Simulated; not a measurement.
# AlH₈NSi₂: single points with varied inputs

How do the results and run time of AlH₈NSi₂ respond when the settings are drawn wide?

Computed with an electronic-structure code, Gaussian basis. Level: the settings change from run to run.

### Step 1. The geometry

An earlier PBE0-D4 in a triple-zeta def2 set relaxation fixed the geometry.

SMILES `[AlH2][N]([SiH3])[SiH3]`, 12 atoms, charge 0, spin multiplicity 1.

Atoms are counted from 1 here; the program's logs count them from 0.

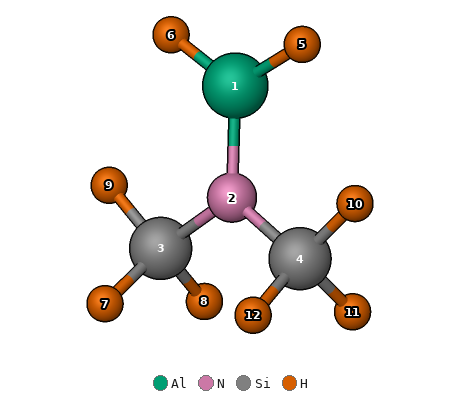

The geometry (aluminium teal, nitrogen pink, silicon grey, hydrogen orange); atoms are numbered from 1 in the order of the file.

### Step 2. SPW92/pcseg-2

Options: high accuracy, the search for lower states set to light.

in.yaml

```yaml
crystal:
  periodic: [false, false, false]
  atoms:
    - {symbol: Al, position_ang: [-0.895033, 1.711504, -0.255884]}
    - {symbol: N, position_ang: [-0.067057, 0.135877, -0.018245]}
    - {symbol: Si, position_ang: [-0.153202, -0.703703, 1.501565]}
    - {symbol: Si, position_ang: [0.846700, -0.600979, -1.300512]}
    - {symbol: H, position_ang: [-0.771086, 2.406524, -1.669316]}
    - {symbol: H, position_ang: [-1.700902, 2.314686, 0.961907]}
    - {symbol: H, position_ang: [1.205940, -0.894220, 2.078799]}
    - {symbol: H, position_ang: [-0.761362, -2.051451, 1.326694]}
    - {symbol: H, position_ang: [-0.980328, 0.085975, 2.449009]}
    - {symbol: H, position_ang: [0.799372, 0.274736, -2.498937]}
    - {symbol: H, position_ang: [0.288655, -1.936854, -1.648031]}
    - {symbol: H, position_ang: [2.265204, -0.797396, -0.892949]}
basis:
  gaussian: {orbitals: pcseg-2}
hamiltonian: {xc: {name: SPW92}}
accuracy: high
scf: {lower_state_search: light}
```

Launch:

```bash
> dft run in.yaml --threads 4 --pin off --events-out ev --progress --plain --max-ram 10444MiB
```

Standard output:

```text
Functional definition: SPW92
  name "SPW92"
  cite "Dirac, Proc. Camb. Phil. Soc. 26, 376 (1930) doi:10.1017/S0305004100016108"
  cite "Slater, Phys. Rev. 81, 385 (1951) doi:10.1103/PhysRev.81.385"
  cite "Perdew & Wang, Phys. Rev. B 45, 13244 (1992) doi:10.1103/PhysRevB.45.13244"
  exchange = slater_x
  correlation = pw_c
4567 factors; integrals over basis functions are off by at most 2.8e-8 eV
mean field evaluation 1: about -23856.5805 eV, gradient 8.1e1 eV
mean field evaluation 2: about -23778.0102 eV, gradient 1.6e2 eV
mean field evaluation 4: about -23869.7386 eV, gradient 1.0e1 eV
mean field evaluation 8: about -23869.9829 eV, gradient 8.0e-1 eV
mean field evaluation 16: about -23869.9845 eV, gradient 2.9e-5 eV
mean field -23869.98454271 eV, -877.2057522878 hartree, gradient 4.3e-8 eV, S^2 0.000000; 0 other end points of the search recorded, 0 dependent functions left out
reference -23869.98454777 eV, -877.2057524740 hartree; 28, 28 occupied and 216, 216 virtual orbitals, 4567 factors
Total energy: -23869.98454777 eV, -877.2057524740 hartree
```

Wall time 6 s (4 threads of Intel Xeon 6975P-C, shared host); peak memory 1.6 GiB.

### Step 3. wPBEh/def2-TZVPP

This run has the search for lower states set to full.

Edit in.yaml of step 2 so:

```diff
@@ -16,5 +16,4 @@
 basis:
-  gaussian: {orbitals: pcseg-2}
-hamiltonian: {xc: {name: SPW92}}
-accuracy: high
-scf: {lower_state_search: light}
+  gaussian: {orbitals: def2-TZVPP}
+hamiltonian: {xc: {name: wPBEh}}
+scf: {lower_state_search: full}
```

The command is unchanged.

Standard output:

```text
Functional definition: wPBEh
  name "wPBEh"
  cite "Heyd, Scuseria & Ernzerhof, J. Chem. Phys. 118, 8207 (2003) doi:10.1063/1.1564060"
  cite "Krukau, Vydrov, Izmaylov & Scuseria, J. Chem. Phys. 125, 224106 (2006) doi:10.1063/1.2404663"
  cite "Heyd & Scuseria, J. Chem. Phys. 120, 7274 (2004) doi:10.1063/1.1668634"
  cite "Ernzerhof & Perdew, J. Chem. Phys. 109, 3313 (1998) doi:10.1063/1.476928"
  cite "Perdew, Burke & Ernzerhof, Phys. Rev. Lett. 77, 3865 (1996) doi:10.1103/PhysRevLett.77.3865"
  parent pbe
  parameter a = 0.25
  parameter omega = 0.11/bohr
  exchange = wpbe_x - a*pbe_x_sr(omega) + a*exact_x_sr(omega)
  correlation = pbe_c
1509 factors; their error is unknown
143 factors; integrals over basis functions are off by at most 9.5e-7 eV
mean field evaluation 1: about -23956.7371 eV, gradient 6.5e1 eV
mean field evaluation 2: about -23922.3606 eV, gradient 1.2e2 eV
mean field evaluation 4: about -23964.9506 eV, gradient 3.9e0 eV
mean field evaluation 8: about -23964.9837 eV, gradient 4.9e-2 eV
mean field evaluation 16: about -23956.7764 eV, gradient 6.5e1 eV
mean field -23965.02718322 eV, -880.6985049044 hartree, gradient 3.8e-5 eV, S^2 0.000000; 0 other end points of the search recorded, 0 dependent functions left out
reference -23965.02723666 eV, -880.6985068683 hartree; 28, 28 occupied and 241, 241 virtual orbitals, 1509 factors
Total energy: -23965.02723666 eV, -880.6985068683 hartree
```

It took 2.1 s on 4 threads of Intel Xeon 6975P-C, shared host; peak memory 0.65 GiB.

### Step 4. HSE06/aug-cc-pVDZ

Options: unrestricted orbitals, atoms shaken by 0.08 Å, density fitting with cc-pVTZ-jkfit, D4 dispersion.

in.yaml

```yaml
crystal:
  periodic: [false, false, false]
  atoms:
    - {symbol: Al, position_ang: [-0.815330, 1.732940, -0.367029]}
    - {symbol: N, position_ang: [-0.119519, 0.211498, 0.036631]}
    - {symbol: Si, position_ang: [-0.252378, -0.644051, 1.629220]}
    - {symbol: Si, position_ang: [0.960663, -0.624655, -1.389347]}
    - {symbol: H, position_ang: [-0.761330, 2.421112, -1.458382]}
    - {symbol: H, position_ang: [-1.756160, 2.360940, 0.821057]}
    - {symbol: H, position_ang: [1.140337, -0.939750, 1.901661]}
    - {symbol: H, position_ang: [-0.731561, -2.131312, 1.228748]}
    - {symbol: H, position_ang: [-1.081244, 0.005660, 2.583757]}
    - {symbol: H, position_ang: [0.694516, 0.323080, -2.418669]}
    - {symbol: H, position_ang: [0.260235, -1.919720, -1.567213]}
    - {symbol: H, position_ang: [2.331033, -0.947980, -0.953758]}
basis:
  gaussian: {orbitals: aug-cc-pVDZ, fitting: {mean_field: cc-pVTZ-jkfit}}
magnetization: {spin_polarized: true, initial_magnetization: 0}
hamiltonian: {xc: {name: HSE06}, dispersion: d4}
```

Same command.

Standard output:

```text
Functional definition: HSE06
  name "HSE06"
  cite "Heyd, Scuseria & Ernzerhof, J. Chem. Phys. 118, 8207 (2003) doi:10.1063/1.1564060"
  cite "Krukau, Vydrov, Izmaylov & Scuseria, J. Chem. Phys. 125, 224106 (2006) doi:10.1063/1.2404663"
  cite "Heyd & Scuseria, J. Chem. Phys. 120, 7274 (2004) doi:10.1063/1.1668634"
  cite "Ernzerhof & Perdew, J. Chem. Phys. 109, 3313 (1998) doi:10.1063/1.476928"
  cite "Perdew, Burke & Ernzerhof, Phys. Rev. Lett. 77, 3865 (1996) doi:10.1103/PhysRevLett.77.3865"
  parent pbe
  parameter a = 0.25
  parameter omega = 0.11/bohr
  # The whole range is PBE's own exchange, as in plane waves. The composition of these papers is wPBEh.
  exchange = pbe_x - a*pbe_x_sr(omega) + a*exact_x_sr(omega)
  correlation = pbe_c
682 factors; integrals over basis functions are off by at most 3.1e-1 eV
682 factors; integrals over basis functions are off by at most 4.2e-5 eV
mean field evaluation 1: about -23948.7913 eV, gradient 4.9e1 eV
mean field evaluation 2: about -23892.7566 eV, gradient 9.8e1 eV
mean field evaluation 4: about -23959.2009 eV, gradient 2.7e0 eV
mean field evaluation 8: about -23959.2472 eV, gradient 3.2e-2 eV
mean field -23959.24716121 eV, -880.4860930135 hartree, gradient 7.1e-5 eV, S^2 0.000000; 0 other end points of the search recorded, 0 dependent functions left out
reference -23959.24727885 eV, -880.4860973366 hartree; 28, 28 occupied and 148, 148 virtual orbitals, 682 factors
Total energy: -23959.49455702 eV, -880.4951846419 hartree
```

It took 2.5 s on 4 threads of Intel Xeon 6975P-C, shared host; peak memory 0.73 GiB.

⟨S²⟩ 0.000.

### Step 5. PBE-QIDH/def2-TZVP

Options: unrestricted orbitals, coordinates scaled by 0.96.

in.yaml

```yaml
crystal:
  periodic: [false, false, false]
  atoms:
    - {symbol: Al, position_ang: [-0.859232, 1.643044, -0.245649]}
    - {symbol: N, position_ang: [-0.064374, 0.130442, -0.017515]}
    - {symbol: Si, position_ang: [-0.147074, -0.675554, 1.441503]}
    - {symbol: Si, position_ang: [0.812832, -0.576940, -1.248491]}
    - {symbol: H, position_ang: [-0.740243, 2.310263, -1.602543]}
    - {symbol: H, position_ang: [-1.632866, 2.222099, 0.923431]}
    - {symbol: H, position_ang: [1.157702, -0.858451, 1.995647]}
    - {symbol: H, position_ang: [-0.730908, -1.969393, 1.273627]}
    - {symbol: H, position_ang: [-0.941115, 0.082536, 2.351049]}
    - {symbol: H, position_ang: [0.767397, 0.263747, -2.398980]}
    - {symbol: H, position_ang: [0.277109, -1.859379, -1.582110]}
    - {symbol: H, position_ang: [2.174596, -0.765500, -0.857231]}
basis:
  gaussian: {orbitals: def2-TZVP}
magnetization: {spin_polarized: true, initial_magnetization: 0}
hamiltonian: {xc: {name: PBE-QIDH}}
output: {forces: true}
```

Same command.

Standard output:

```text
Functional definition: PBE-QIDH
  name "PBE-QIDH"
  cite "Brémond, Sancho-García, Pérez-Jiménez & Adamo, J. Chem. Phys. 141, 031101 (2014) doi:10.1063/1.4890314"
  cite "Perdew, Burke & Ernzerhof, Phys. Rev. Lett. 77, 3865 (1996) doi:10.1103/PhysRevLett.77.3865"
  parameter a = 3^(-1/3)
  parameter c = 1/3
  exchange = (1 - a)*pbe_x + a*exact_x
  correlation = (1 - c)*pbe_c + c*(mp2_os + mp2_ss)
1255 factors; integrals over basis functions are off by at most 8.4e-4 eV
mean field evaluation 1: about -23945.6927 eV, gradient 3.4e1 eV
mean field evaluation 2: about -23945.8279 eV, gradient 3.4e1 eV
mean field evaluation 4: about -23950.4967 eV, gradient 2.7e0 eV
mean field evaluation 8: about -23950.5445 eV, gradient 4.7e-2 eV
mean field evaluation 16: about -23950.5445 eV, gradient 4.2e-5 eV
mean field -23950.54454007 eV, -880.1662775854 hartree, gradient 7.2e-6 eV, S^2 0.000000; 0 other end points of the search recorded, 0 dependent functions left out
16 core orbitals not correlated: weight in the atoms' cores, before any rotation towards them, 1.000 or more for the frozen orbitals, at most 0.000 for the correlated occupied ones
reference -23950.54455642 eV, -880.1662781862 hartree; 12, 12 occupied and 162, 162 virtual orbitals, 1255 factors
second order -16.06905562 eV of doubles, -0.00000000 eV of singles
the calculation of the forces begins
Total energy: -23955.90090829 eV, -880.3631204869 hartree
Atom 0 at    -0.859232     1.643044    -0.245649 Å, force    -0.503124     0.958420    -0.144065 eV/Å
Atom 1 at    -0.064374     0.130442    -0.017515 Å, force    -0.114365     0.218960    -0.032603 eV/Å
Atom 2 at    -0.147074    -0.675554     1.441503 Å, force    -0.075322    -0.440858     0.876112 eV/Å
Atom 3 at     0.812832    -0.576940    -1.248491 Å, force     0.505521    -0.381168    -0.752784 eV/Å
Atom 4 at    -0.740243     2.310263    -1.602543 Å, force     0.051174     0.432381    -0.809773 eV/Å
Atom 5 at    -1.632866     2.222099     0.923431 Å, force    -0.478088     0.379851     0.686881 eV/Å
Atom 6 at     1.157702    -0.858451     1.995647 Å, force     1.017041    -0.156229     0.454687 eV/Å
Atom 7 at    -0.730908    -1.969393     1.273627 Å, force    -0.454835    -1.023453    -0.108476 eV/Å
Atom 8 at    -0.941115     0.082536     2.351049 Å, force    -0.620645     0.558322     0.765869 eV/Å
Atom 9 at     0.767397     0.263747    -2.398980 Å, force    -0.000143     0.626703    -0.944170 eV/Å
Atom 10 at     0.277109    -1.859379    -1.582110 Å, force    -0.403412    -1.012957    -0.278360 eV/Å
Atom 11 at     2.174596    -0.765500    -0.857231 Å, force     1.076197    -0.159972     0.286682 eV/Å
Dipole moment:    -0.030076     0.057410    -0.008628 e Å
```

Run time: 8 s. Hardware: 4 threads of Intel Xeon 6975P-C, shared host; peak memory 0.99 GiB.

Largest force 1.133 eV/Å, dipole 0.31 D, ⟨S²⟩ 0.000.

### Step 6. BLYP/def2-TZVP

Set apart from the defaults: charge -1, multiplicity 2, D3(BJ) dispersion.

in.yaml

```yaml
crystal:
  periodic: [false, false, false]
  atoms:
    - {symbol: Al, position_ang: [-0.895033, 1.711504, -0.255884]}
    - {symbol: N, position_ang: [-0.067057, 0.135877, -0.018245]}
    - {symbol: Si, position_ang: [-0.153202, -0.703703, 1.501565]}
    - {symbol: Si, position_ang: [0.846700, -0.600979, -1.300512]}
    - {symbol: H, position_ang: [-0.771086, 2.406524, -1.669316]}
    - {symbol: H, position_ang: [-1.700902, 2.314686, 0.961907]}
    - {symbol: H, position_ang: [1.205940, -0.894220, 2.078799]}
    - {symbol: H, position_ang: [-0.761362, -2.051451, 1.326694]}
    - {symbol: H, position_ang: [-0.980328, 0.085975, 2.449009]}
    - {symbol: H, position_ang: [0.799372, 0.274736, -2.498937]}
    - {symbol: H, position_ang: [0.288655, -1.936854, -1.648031]}
    - {symbol: H, position_ang: [2.265204, -0.797396, -0.892949]}
basis:
  gaussian: {orbitals: def2-TZVP}
total_charge: -1
magnetization: {spin_polarized: true, initial_magnetization: 1}
hamiltonian: {xc: {name: BLYP}, dispersion: d3bj}
```

Launched as before.

Standard output:

```text
Functional definition: BLYP
  name "BLYP"
  cite "Becke, Phys. Rev. A 38, 3098 (1988) doi:10.1103/PhysRevA.38.3098"
  cite "Lee, Yang & Parr, Phys. Rev. B 37, 785 (1988) doi:10.1103/PhysRevB.37.785"
  parameter beta = 0.0042
  parameter a = 0.04918
  parameter b = 0.132
  parameter c = 0.2533
  parameter d = 0.349
  exchange = b88_x(beta = beta)
  correlation = lyp_c(a = a, b = b, c = c, d = d)
1270 factors; their error is unknown
mean field evaluation 1: about -23966.9041 eV, gradient 4.1e1 eV
mean field evaluation 2: about -23933.9316 eV, gradient 8.5e1 eV
mean field evaluation 4: about -23973.9284 eV, gradient 3.3e0 eV
mean field evaluation 8: about -23973.9826 eV, gradient 8.6e-2 eV
mean field evaluation 16: about -23973.9826 eV, gradient 6.2e-5 eV
mean field evaluation 32: about -23973.9026 eV, gradient 1.0e0 eV
mean field -23973.98260978 eV, -881.0276107604 hartree, gradient 4.8e-6 eV, S^2 0.752837; 6 other end points of the search recorded, 0 dependent functions left out
reference -23973.98305573 eV, -881.0276271489 hartree; 29, 28 occupied and 161, 162 virtual orbitals, 1270 factors
Total energy: -23974.64809038 eV, -881.0520667215 hartree
```

Wall time 4.2 s (4 threads of Intel Xeon 6975P-C, shared host); peak memory 0.4 GiB.

⟨S²⟩ 0.753.

(Continued in part 2 of 2.)
